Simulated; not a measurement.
# What other settings do to the phonons of YbPb (P4/mmm)

Aim: a phonon run on YbPb (P4/mmm) at the usual settings, then tests of other inputs against it.

Calculated with an electronic-structure code; DFT PBEsol, scalar-relativistic, plane waves, PAW.

## (1) The starting structure

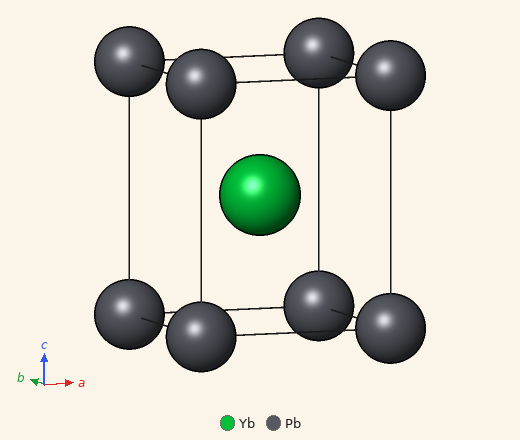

The starting structure, seen slightly off an axis (ytterbium green, lead dark grey). Some periodic images of atoms are drawn too.

## (2) Modes at Γ

The cell comes from relaxations at this level that are not shown. The zone centre comes first: it holds the modes that light can see, as far as symmetry allows. No field response is asked, since the mesh shows no gap.

File input.yaml:

```yaml
crystal:
  lattice:
    - [3.5100672859, 0.0, 0.0]
    - [0.0, 3.5100672859, 0.0]
    - [0.0, 0.0, 4.4117092552]
  atoms:
    - { symbol: Yb, position: [0.5, 0.5, 0.5] }
    - { symbol: Pb, position: [0.0, 0.0, 0.0] }
kpoints:
  mp_grid: { grid: [12, 12, 12] }
hamiltonian:
  xc: pbesol
scf:
  occupations: { method: methfessel_paxton, width: 0.2 }
output:
  eigenvalues: true
phonons:
  method: dfpt
```

Started as:

```bash
$ dft run input.yaml --threads 8 --pin off --max-ram 14336MiB --backend cpu --events-out ev --progress --plain --runs-dir out
```

Numbers of over 12 decimals in the logs are rounded to 6 here.

The log of the run:

```text
zone centre: on kpoints.mp_grid the ground state, and the responses unless they are solved on pairs of k-points, stand on 343 of the mesh's 1728 k-points, reduced under 8 symmetry operations, with k and −k counted as one. Each operation leaves every solved displacement unchanged or reverses it
Engine: dft, x86_64-unknown-linux-gnu
Pseudopotentials: kind: paw
Pseudopotential: Yb, paw, valence charge 24, recommended cutoff 420 eV (normal), Yb.paw
Pseudopotential: Pb, paw, valence charge 14, recommended cutoff 420 eV (normal), Pb.paw
Functional definition: PBEsol
  exchange = pbesol_x
  correlation = pbesol_c
Crystal: 2 atoms, lattice volume = 54.355 Å³
Basis set: ecut = 420 eV, 1035 PW (Γ), exchange–correlation on 48×48×60 points (8 copies of the dense FFT grid, shifted against one another)
Bands: 23, of which v1, the nominal top of the filled ones, is band 19 counted from 1 (18 counted from 0)
Symmetry: 16 space group operations
k-points: 343 of 1728 (irreducible under 8 space group operations)
Non-local potential: Yb, projectors of the file, l = 0: 3, l = 1: 2, l = 2: 2, l = 3: 3
Non-local potential: Pb, projectors of the file, l = 0: 2, l = 1: 2, l = 2: 2, l = 3: 2
PAW form: soft (Blöchl's): semilocal exchange-correlation on the pseudo side does not see the compensation charge
PAW frozen core: Yb, regenerated for the run's functional, and the local potential with it (the file was generated under x = pbe(κ = 0.804, μ = 0.219515), c = pbe(β = 0.066725))
PAW frozen core: Pb, regenerated for the run's functional, and the local potential with it (the file was generated under x = pbe(κ = 0.804, μ = 0.219515), c = pbe(β = 0.066725))
PAW one-centre angular grid: Yb, 590 points (default); XC on 64 Gauss nodes
PAW one-centre angular grid: Pb, 590 points (default); XC on 64 Gauss nodes
Initial density: superposition of atomic densities (chi_scale 0.1, normalization cell)
Initial wavefunctions: pseudopotential atomic-orbital guess
Functional: x = pbesol(κ = 0.804, μ = 0.123457), c = pbesol(β = 0.046)
SCF iter   1: F=—  HF=-25432.520077 eV  |F-HF|=—  |Δ(HF+E_count)|=         —  Δρ=2.83e-2  dr2=3.95e-1  ethr=3.10e-3  ⟨swp⟩=5.2  Hψ=33481  notcnv=0
preconditioner: auto → Kerker (q_TF=auto, 2.570 Å⁻¹)  [metal: Δε(μ)=0.016 eV  Ē_g=11.880 eV  σ=0.200 eV  W_gap=0.07  n_scr=18 (ndim 8)  ℏωp=30.2 eV  f_vac=0.000  D(μ)=5.40/eV (n_scr^D=64)]
SCF iter   2: F=—  HF=-25432.475067 eV  |F-HF|=—  |Δ(HF+E_count)|=   4.50e-2  S|Δr|=    0.00e0  Δρ=1.42e-2  dr2=9.39e-2  ethr=1.04e-3  ⟨swp⟩=2.3  Hψ=15288  notcnv=0
SCF iter   3: F=—  HF=-25432.480418 eV  |F-HF|=—  |Δ(HF+E_count)|=   5.35e-3  S|Δr|=    0.00e0  Δρ=7.12e-3  dr2=1.30e-2  ethr=2.47e-4  ⟨swp⟩=2.6  Hψ=12680  notcnv=0
SCF iter   4: F=—  HF=-25432.493517 eV  |F-HF|=—  |Δ(HF+E_count)|=   1.31e-2  S|Δr|=    0.00e0  Δρ=1.10e-2  dr2=2.72e-2  ethr=3.42e-5  ⟨swp⟩=2.0  Hψ=14414  notcnv=0  recentre
SCF iter   5: F=—  HF=-25432.475696 eV  |F-HF|=—  |Δ(HF+E_count)|=   1.78e-2  S|Δr|=    0.00e0  Δρ=3.24e-3  dr2=4.24e-3  ethr=3.42e-5  ⟨swp⟩=2.0  Hψ=13328  notcnv=0
SCF iter   6: F=—  HF=-25432.474754 eV  |F-HF|=—  |Δ(HF+E_count)|=   9.42e-4  S|Δr|=    0.00e0  Δρ=1.12e-3  dr2=6.52e-4  ethr=1.12e-5  ⟨swp⟩=1.0  Hψ=9946  notcnv=0  defer=1
SCF iter   7: F=—  HF=-25432.474766 eV  |F-HF|=—  |Δ(HF+E_count)|=   1.21e-5  S|Δr|=    0.00e0  Δρ=1.02e-3  dr2=5.89e-4  ethr=1.72e-6  ⟨swp⟩=2.0  Hψ=13599  notcnv=0  defer=1
SCF iter   8: F=—  HF=-25432.474764 eV  |F-HF|=—  |Δ(HF+E_count)|=   1.89e-6  S|Δr|=    0.00e0  Δρ=7.96e-4  dr2=3.22e-4  ethr=1.55e-6  ⟨swp⟩=1.0  Hψ=7912  notcnv=0  defer=1
SCF iter   9: F=—  HF=-25432.474716 eV  |F-HF|=—  |Δ(HF+E_count)|=   4.80e-5  S|Δr|=    0.00e0  Δρ=3.20e-4  dr2=5.37e-5  ethr=8.46e-7  ⟨swp⟩=1.9  Hψ=9739  notcnv=0  defer=1
SCF iter  10: F=—  HF=-25432.474707 eV  |F-HF|=—  |Δ(HF+E_count)|=   8.92e-6  S|Δr|=    0.00e0  Δρ=1.16e-4  dr2=5.69e-6  ethr=1.41e-7  ⟨swp⟩=1.8  Hψ=11603  notcnv=0  defer=1
SCF iter  11: F=—  HF=-25432.474708 eV  |F-HF|=—  |Δ(HF+E_count)|=   7.27e-7  S|Δr|=    0.00e0  Δρ=8.66e-5  dr2=1.10e-6  ethr=1.50e-8  ⟨swp⟩=2.2  Hψ=11468  notcnv=0  defer=1
SCF iter  12: F=—  HF=-25432.474707 eV  |F-HF|=—  |Δ(HF+E_count)|=   7.39e-7  S|Δr|=    0.00e0  Δρ=1.37e-5  dr2=4.33e-8  ethr=2.90e-9  ⟨swp⟩=1.4  Hψ=8807  notcnv=0  defer=1
SCF iter  13: F=—  HF=-25432.474707 eV  |F-HF|=—  |Δ(HF+E_count)|=   5.15e-9  S|Δr|=    0.00e0  Δρ=6.59e-6  dr2=8.15e-9  ethr=1.14e-10  ⟨swp⟩=2.0  Hψ=13550  notcnv=0  defer=1
SCF iter  14: F=—  HF=-25432.474707 eV  |F-HF|=—  |Δ(HF+E_count)|=   2.41e-9  S|Δr|=    0.00e0  Δρ=9.46e-7  dr2=7.02e-10  ethr=2.14e-11  ⟨swp⟩=2.5  Hψ=13816  notcnv=0  defer=1
SCF iter  15: F=—  HF=-25432.474707 eV  |F-HF|=—  |Δ(HF+E_count)|=  2.73e-10  S|Δr|=    0.00e0  Δρ=4.08e-7  dr2=1.87e-10  ethr=1.85e-12  ⟨swp⟩=2.0  Hψ=12104  notcnv=0  defer=1
SCF iter  16: F=—  HF=-25432.474707 eV  |F-HF|=—  |Δ(HF+E_count)|=  3.64e-11  S|Δr|=    0.00e0  Δρ=1.90e-7  dr2=3.78e-11  ethr=1.00e-12  ⟨swp⟩=1.4  Hψ=9447  notcnv=0  defer=1
SCF iter  17: F=-25432.474707 eV  HF=-25432.474707 eV  |F-HF|=2.55e-11  |Δ(HF+E_count)|=  7.28e-12  S|Δr|=    0.00e0  Δρ=6.78e-8  dr2=5.26e-12  ethr=1.00e-12  ⟨swp⟩=7.0  Hψ=45331  notcnv=0
SCF 1 converged in 17 iterations: F = -25432.474707 eV  dr2 = 5.26e-12
  greatest PAW one-centre occupation: 0.996 electrons in one spin orbital (limit 2), on the Yb atom at site 0 (counted from 0), in its partial waves of l = 0
DFPT response loops at Γ: preconditioner auto → Kerker (q_TF=auto, 2.570 Å⁻¹) (partly filled bands, converged f_vac=0.000); β = 1.00, the filter's whole step (`scf.mixing.beta` (0.50) is not read by the response loops under this deck's `scf.mixing.preconditioner`; to damp them name `kerker` or `kerker_dos`, under which they read `scf.mixing.beta`, and type it under 1.00, their step now; both keys bind the ground state too); Broyden in place of MSR1
SCF converged after 17 iterations
Stability not checked: this state was not tested for a lower state beside it, because cold or Methfessel-Paxton smearing, or corrected tetrahedra, fill the levels in a way that the test cannot read (fill_not_monotonic; see scf.lower_state_search)
Free energy (F): -25432.474707 eV
Harris-Foulkes:  -25432.474707 eV  (|F-HF|=2.55e-11)
Internal energy: -25432.588718 eV  (E = F + TS)
E sigma→0 (E₀):  -25432.503210 eV
Entropy (-TS):   0.114011 eV (57.006 meV/atom)
Fermi energy:    13.357935 eV
--- Per-component energies (eV) ---
  E_band       = 66.994593
  E_kinetic    = 649.671874
  E_local      = -6944.577285  (includes V_loc(G=0)·N_el)
  E_nonlocal   = 906.178371
  E_hartree    = 3009.906192
  E_xc         = -382.115674
  E_vxc        = -337.180907  (∫ρ·V_xc dr)
  E_paw        = -17495.879319  (= ΣΔE_a)
  E_vpaw       = -226.909822  (= ΣTr[D̂ρ^β])
  E_aug_tail   = 0.000050  (compensation charges beyond the density's cutoff)
  E_ewald      = -5176.964238
  E_core_change = 1.191311  (= ΣΔE_core)
  E_smearing   = 0.114011  (= −TS)
  E_closure    = 0.000000  (closes the sum)
  Σ components = -25432.474707   (vs F -25432.474707, Δ=0.00e0)
--- Band table (eV; the first three rows and the last of 343) ---
  k-point 0: bands = [... 15 lower, 13.1308, 13.1332, 13.1332, 13.5950, 14.1857, 16.8549, 16.8549, 17.3562]
  k-point 1: bands = [... 15 lower, 13.1314, 13.1364, 13.1364, 14.1444, 14.1917, 16.6178, 16.6178, 17.5872]
  k-point 2: bands = [... 15 lower, 13.1326, 13.1460, 13.1460, 14.2084, 14.9314, 16.1900, 16.1900, 18.2608]
  k-point 342: bands = [... 15 lower, 13.1571, 13.1670, 13.1670, 13.1723, 13.1894, 17.0024, 17.4687, 17.4687]
--- Phonons (Γ-DFPT): 4 representative perturbations + reference, on 343 of 1728 k-points (Σ response iterations 12) ---
  k mesh reduced under 8 symmetry operations, with k and −k counted as one. Each operation leaves every solved displacement unchanged or reverses it
  ASR residual: 7.792e-5 → 0.000e0 eV/Å²; symmetrization residual: 3.244e-5 eV/Å²
  ASR residual per site (eV/Å²): 7.79e-5 5.65e-5
  Γ frequencies (cm⁻¹): 0.00 0.00 0.00 78.09 78.09 102.17
  non-analytic LO–TO correction: not included (Born effective charges unavailable; polar crystals: no LO–TO splitting at Γ)
```

The job ended after 22 s (8 threads of AMD EPYC 9R14 (Zen 4), shared host; peak memory 1.6 GiB; 2.3 min of CPU time).

This step gave:

```
volume per atom                                         : 27.18 Å³
gap on the k-mesh                                       : 0 eV
sum-rule residual before enforcement                    : 7.79e-5 eV/Å²
point group                                             : 4/mmm
highest optical mode at the zone centre (no LO-TO term) : 102.2 cm⁻¹
lowest optical zone-centre mode                         : 78.09 cm⁻¹
```

Patterns of degenerate modes are one choice out of their space. Modes at Γ, with each element's share of the kinetic energy:

```
mode  frequency (cm⁻¹)  symmetry  Yb %  Pb %
   1               0.0  acoustic    46    54
   2               0.0  acoustic    46    54
   3               0.0  acoustic    46    54
   4              78.1        Eu    54    46
   5              78.1        Eu    54    46
   6             102.2       A2u    54    46
```

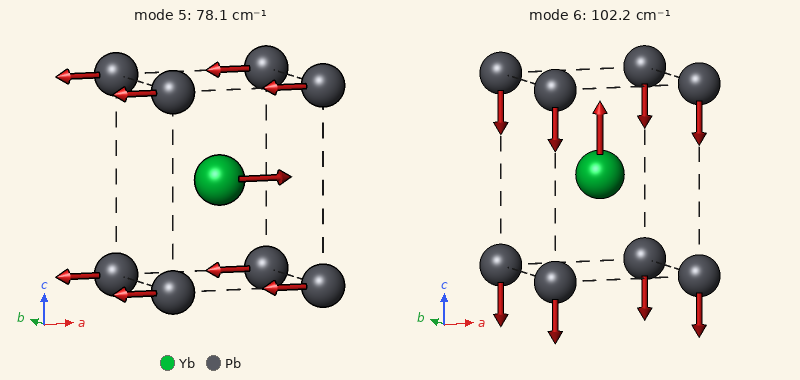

Displacement patterns of modes 5 and 6 at Γ; arrows are exaggerated. Some periodic images of atoms are drawn too.

Before it was imposed, the acoustic sum rule was missed by 7.8e-5 eV/Å². Small misses are needed for a sound result but don't prove that mesh and cutoff are converged. The lowest optical mode is real, 78.1 cm⁻¹.

## (3) Phonons on a q mesh

Stability and thermal properties need the whole zone. Linear response on a 4×4×4 q mesh gives force constants as far as a supercell of that size would.

input.yaml, the sections that differ from step 2:

```yaml
phonons:
  method: dfpt
  qmesh: [4, 4, 4]
  temperatures: { t_max: 1000, t_step: 50 }
  qpath:
    path:
      - [[0.0, 0.0, 0.0], [0.0, 0.5, 0.0], [0.5, 0.5, 0.0], [0.0, 0.0, 0.0], [0.0, 0.0, 0.5], [0.0, 0.5, 0.5], [0.5, 0.5, 0.5], [0.0, 0.0, 0.5]]
      - [[0.0, 0.5, 0.0], [0.0, 0.5, 0.5]]
      - [[0.5, 0.5, 0.0], [0.5, 0.5, 0.5]]
    npoints: 10
# crystal, kpoints, hamiltonian, scf, output: as in step 2
```

The log of the run:

```text
[...]
Crystal: 2 atoms, lattice volume = 54.355 Å³
Basis set: ecut = 420 eV, 1035 PW (Γ), exchange–correlation on 48×48×60 points (8 copies of the dense FFT grid, shifted against one another)
Bands: 23, of which v1, the nominal top of the filled ones, is band 19 counted from 1 (18 counted from 0)
Symmetry: 16 space group operations
k-points: 196 of 1728
[...]
SCF iter   1: F=—  HF=-25432.520113 eV  |F-HF|=—  |Δ(HF+E_count)|=         —  Δρ=2.83e-2  dr2=3.95e-1  ethr=3.10e-3  ⟨swp⟩=5.2  Hψ=19037  notcnv=0
[...]
SCF iter  17: F=-25432.474707 eV  HF=-25432.474707 eV  |F-HF|=1.09e-11  |Δ(HF+E_count)|=  1.09e-11  S|Δr|=    0.00e0  Δρ=6.55e-8  dr2=4.51e-12  ethr=1.00e-12  ⟨swp⟩=7.0  Hψ=25870  notcnv=0
SCF 1 converged in 17 iterations: F = -25432.474707 eV  dr2 = 4.51e-12
[...]
iter 1 solved again at ethr=9.42e-8 eV; its pass at ethr=3.10e-3 eV (dr2=3.58e-5 eV) is discarded
SCF iter   1: F=—  HF=-25432.474707 eV  |F-HF|=—  |Δ(HF+E_count)|=         —  Δρ=1.17e-6  dr2=2.91e-10  ethr=9.42e-8  ⟨swp⟩=4.5  Hψ=36878  notcnv=0
eigensolver tolerance schedule: the retry pair's looser diagonalisation over-reported the residual by 122947.34 of it (diagonalisation noise at an unbounded share of the residual, at the tolerance the schedule requests for it); recorded, not acted on — ethr = c·dr2/N_el stays at c = 1.0e-1
[...]
SCF iter   2: F=—  HF=-25432.474707 eV  |F-HF|=—  |Δ(HF+E_count)|=   6.44e-9  S|Δr|=    0.00e0  Δρ=2.30e-6  dr2=7.97e-10  ethr=1.00e-12  ⟨swp⟩=4.8  Hψ=16455  notcnv=0
[...]
SCF iter   6: F=-25432.474707 eV  HF=-25432.474707 eV  |F-HF|=3.64e-12  |Δ(HF+E_count)|=  7.28e-12  S|Δr|=    0.00e0  Δρ=7.90e-8  dr2=2.37e-12  ethr=1.00e-12  ⟨swp⟩=3.4  Hψ=13587  notcnv=0
SCF 2 converged in 6 iterations: F = -25432.474707 eV  dr2 = 2.37e-12
phonons: the bands overlap, so this run is a metal and interpolates without the dipole-dipole term. If the crystal is really an insulator or semiconductor, its LO-TO splitting is missing
NSCF: frozen V_eff on 196 k-points
WARN: eigensolver did not converge in 17 slots of this pass, the one above among them; of largest residual over every band (k=7): 1 band(s) unlocked (lowest unlocked band 22, counted from 0; max residual 4.05e-3 eV among the unlocked bands, 4.05e-3 eV over every band); of lowest unlocked band (k=7): band 22
[...]
DFPT response loops at q = (0, 0, 0) (fractional): preconditioner auto → Kerker (q_TF=auto, 2.570 Å⁻¹) (partly filled bands, converged f_vac=0.000); β = 1.00, the filter's whole step (`scf.mixing.beta` (0.50) is not read by the response loops under this deck's `scf.mixing.preconditioner`; to damp them name `kerker` or `kerker_dos`, under which they read `scf.mixing.beta`, and type it under 1.00, their step now; both keys bind the ground state too); Broyden in place of MSR1
[...]
SCF converged after 17 iterations
[...]
Free energy (F): -25432.474707 eV
[...]
Internal energy: -25432.588718 eV  (E = F + TS)
E sigma→0 (E₀):  -25432.503210 eV
Entropy (-TS):   0.114011 eV (57.006 meV/atom)
Fermi energy:    13.357935 eV
[...]
--- Band table (eV; the first three rows and the last of 196) ---
  k-point 0: bands = [... 15 lower, 13.1308, 13.1332, 13.1332, 13.5950, 14.1857, 16.8549, 16.8549, 17.3562]
  k-point 1: bands = [... 15 lower, 13.1314, 13.1364, 13.1364, 14.1444, 14.1917, 16.6178, 16.6178, 17.5872]
  k-point 2: bands = [... 15 lower, 13.1326, 13.1460, 13.1460, 14.2084, 14.9314, 16.1900, 16.1900, 18.2608]
  k-point 195: bands = [... 15 lower, 13.1571, 13.1670, 13.1670, 13.1723, 13.1894, 17.0024, 17.4687, 17.4687]
--- Phonons (Γ-DFPT): 4 representative perturbations + reference (Σ response iterations 12) ---
  ASR residual: 6.779e-5 → 0.000e0 eV/Å²; symmetrization residual: 3.187e-5 eV/Å²
  ASR residual per site (eV/Å²): 6.78e-5 4.59e-5
  Γ frequencies (cm⁻¹): 0.00 0.00 0.00 78.09 78.09 102.17
--- Phonons (arbitrary-q DFPT): 18 irreducible q on the 4×4×4 mesh ---
  q = [0.0000, 0.0000, 0.0000] (star 1, of the zone-centre solve; hermiticity 1.76e-5, symmetrization 9.56e-12): -0.00 -0.00 0.00 78.09 78.09 102.17
  q = [0.0000, 0.0000, 0.2500] (star 2, 4 solved perturbations in 1848 linear systems a pass and spin channel, the states on 588 of 1728 k-point pairs; hermiticity 1.20e-5, symmetrization 4.68e-12): 28.35 28.35 45.74 71.78 71.78 101.22
[...]
q = [0.0000, 0.2500, 0.0000] (star 4, 6 solved perturbations on 588 of 1728 k-point pairs; hermiticity 1.45e-5, symmetrization 1.82e-13): 29.20 36.62 54.32 70.18 84.58 92.16
[...]
sum rule: each row above includes the acoustic sum rule's correction from the zone centre's row sums; it moved no ω² by more than (0.33 cm⁻¹)²
  mesh force constants: q→R imaginary residual 2.83e-18; ASR residual 6.779e-5 → 0.000e0 eV/Å²; symmetrization residual 3.553e-15 eV/Å²
  interpolated dispersion: 93 rows × 6 modes
  density of states and harmonic sums: on the 20×20×16 q-mesh, interpolated from the force constants of a 4×4×4 supercell (no non-analytic term)
  largest difference from the sums on the solved wave vectors: F 1.54e-2 eV, S 1.94e-5 and C_V 4.00e-6 eV/K
  zero-point energy: 0.025442 eV/cell   skipped modes (ω ≤ 0): 3   left out of the sums: 7.81e-5 of the cell's modes: C_V's classical limit lies that fraction below 3 k_B per atom; for a crystal, a wire or a layer, F and S can be off by more, and a phonons.interpolated_qmesh denser along its periods is the remedy for the sampling
```

It took 11 min on 8 threads; peak memory 5.4 GiB; 79 min of CPU time.

Numbers from this step:

```
sum-rule residual before enforcement                    : 6.78e-5 eV/Å²
lowest frequency on the path                            : 0 cm⁻¹
highest frequency on the path or at a solved wavevector : 109.5 cm⁻¹
mean frequency                                          : 68.4 cm⁻¹
Debye temperature (second moment)                       : 133 K
logarithmic mean frequency                              : 64.6 cm⁻¹
lowest mode on the q mesh (acoustic modes at Γ apart)   : 28.35 cm⁻¹
zero-point energy per atom                              : 12.72 meV
heat capacity at 300 K                                  : 24.70 J/(mol atoms K)
vibrational entropy at 300 K                            : 54.29 J/(mol atoms K)
```

Frequencies (cm⁻¹) solved at each irreducible wavevector; negative means imaginary. Frequencies by wavevector, by row:

```csv
q in reciprocal lattice units,star,mode 1,mode 2,mode 3,mode 4,mode 5,mode 6
0 0 0,1,0,0,0,78.1,78.1,102.2
0 0 0.25,2,28.4,28.4,45.7,71.8,71.8,101.2
0 0 -0.5,1,51.9,51.9,55.4,55.4,76.6,83.4
0 0.25 0,4,29.2,36.6,54.3,70.2,84.6,92.2
0 0.25 0.25,8,34,35.2,65.3,70.7,74.3,102.3
0 0.25 -0.5,4,39,48.1,53.5,57.4,95.2,97.3
0 -0.5 0,2,50.3,54.3,62,73.8,76.1,89.2
0 -0.5 0.25,4,43.4,46.9,54.6,67.1,96.3,101.8
0 -0.5 -0.5,2,28.8,42.3,55.5,60.5,105.5,109.5
0.25 0.25 0,4,45.1,45.9,67.2,73.2,85.2,91.2
0.25 0.25 0.25,8,44,52,60.2,83.5,84.8,95.8
0.25 0.25 -0.5,4,38.1,54.3,66.1,70.2,95,97.6
0.25 -0.5 0,4,53.6,58.8,62,74.1,89,96.2
0.25 -0.5 0.25,8,47.2,59.9,67.6,74.6,93.2,98.9
0.25 -0.5 -0.5,4,44.4,66.4,66.6,67.2,96.5,101.6
-0.5 -0.5 0,1,55.4,55.4,63.5,75,102.7,102.7
-0.5 -0.5 0.25,2,61.9,61.9,66.7,81.7,94.7,94.7
-0.5 -0.5 -0.5,1,69.5,75,75,79.7,79.7,86.8
```

Symmetry leaves 18 wavevectors to solve. The lowest mode among them, the acoustic zeros apart, lies at q = (0, 0, 0.25) and is real, 28.4 cm⁻¹.

## (4) Test: Fermi-Dirac smearing 1 eV

The change under test: Fermi-Dirac smearing 1 eV. Smearing changes how the states near the Fermi level or the gap screen a displacement. Against the base run the input also has a 2×2×2 q mesh and a cap on SCF iterations.

Edit input.yaml of step 3 so:

```diff
@@ -13,3 +13,4 @@
 scf:
-  occupations: { method: methfessel_paxton, width: 0.2 }
+  occupations: { method: fermi_dirac, width: 1.0 }
+  max_iter: 70
 output:
@@ -18,3 +19,3 @@
   method: dfpt
-  qmesh: [4, 4, 4]
+  qmesh: [2, 2, 2]
   temperatures: { t_max: 1000, t_step: 50 }
```

The log of the run:

```text
band count auto-derived: 34 (N_el = 38.0; filled up to band 19; 23 by the electrons, moments and atoms)
[...]
Crystal: 2 atoms, lattice volume = 54.355 Å³
Basis set: ecut = 420 eV, 1035 PW (Γ), exchange–correlation on 48×48×60 points (8 copies of the dense FFT grid, shifted against one another)
Bands: 34, of which v1, the nominal top of the filled ones, is band 19 counted from 1 (18 counted from 0)
Symmetry: 16 space group operations
k-points: 196 of 1728
[...]
SCF iter   1: F=—  HF=-25438.260548 eV  |F-HF|=—  |Δ(HF+E_count)|=         —  Δρ=2.42e-1  dr2=2.68e1  ethr=1.77e-3  ⟨swp⟩=7.8  Hψ=30980  notcnv=0
[...]
SCF iter  13: F=-25436.313447 eV  HF=-25436.313447 eV  |F-HF|=3.64e-12  |Δ(HF+E_count)|=  3.64e-12  Δρ=7.26e-8  dr2=2.69e-12  ethr=1.00e-12  ⟨swp⟩=7.7  Hψ=34594  notcnv=0
SCF 1 converged in 13 iterations: F = -25436.313447 eV  dr2 = 2.69e-12
[...]
SCF iter   7: F=-25436.313447 eV  HF=-25436.313447 eV  |F-HF|=3.64e-12  |Δ(HF+E_count)|=  3.64e-12  Δρ=3.34e-8  dr2=3.74e-13  ethr=1.00e-12  ⟨swp⟩=3.8  Hψ=21591  notcnv=0
SCF 2 converged in 7 iterations: F = -25436.313447 eV  dr2 = 3.74e-13
[...]
SCF converged after 13 iterations
Free energy (F): -25436.313447 eV
[...]
Internal energy: -25429.207561 eV  (E = F + TS)
E sigma→0 (E₀):  -25432.760504 eV
Entropy (-TS):   -7.105886 eV (-3552.943 meV/atom)
Fermi energy:    13.483767 eV
[...]
--- Band table (eV; the first three rows and the last of 196) ---
  k-point 0: bands = [... 15 lower, 10.5598, 10.5657, 12.7733, 13.1072, 13.9504, 16.8250, 16.8250, 17.1493, ... 11 higher]
  k-point 1: bands = [... 15 lower, 10.5613, 10.5659, 11.8744, 13.9254, 13.9555, 16.5239, 16.5239, 17.3953, ... 11 higher]
  k-point 2: bands = [... 15 lower, 10.5653, 10.5662, 10.9107, 13.9694, 14.7137, 16.0547, 16.0547, 18.1049, ... 11 higher]
  k-point 195: bands = [... 15 lower, 10.5884, 10.6243, 10.6516, 10.6516, 10.9795, 16.9192, 17.2163, 17.3216, ... 11 higher]
[...]
ASR residual: 1.406e-3 → 0.000e0 eV/Å²; symmetrization residual: 1.003e-5 eV/Å²
  ASR residual per site (eV/Å²): 1.41e-3 4.57e-4
  Γ frequencies (cm⁻¹): 0.00 0.00 0.00 76.79 76.79 105.13
--- Phonons (arbitrary-q DFPT): 6 irreducible q on the 2×2×2 mesh ---
[...]
interpolated dispersion: 93 rows × 6 modes
[...]
```

Run time: 2.5 min. Hardware: 8 threads; peak memory 1.9 GiB.

The run finished. A setting was moved off its sound value on purpose, so it serves as a test and not as the result.

The fault put into the input: a smearing of electronvolts.

[end of part 1 of 2]

[Logs are printed without paths, hosts, clocks, repeated set-up lines and the standing remarks that a program may print on its own settings, such as how far it seeks lower states.]

[Hosts, paths, dates, database ids (printed as entryN), source tags and the programs' standing remarks are cut or masked in the printed files.]
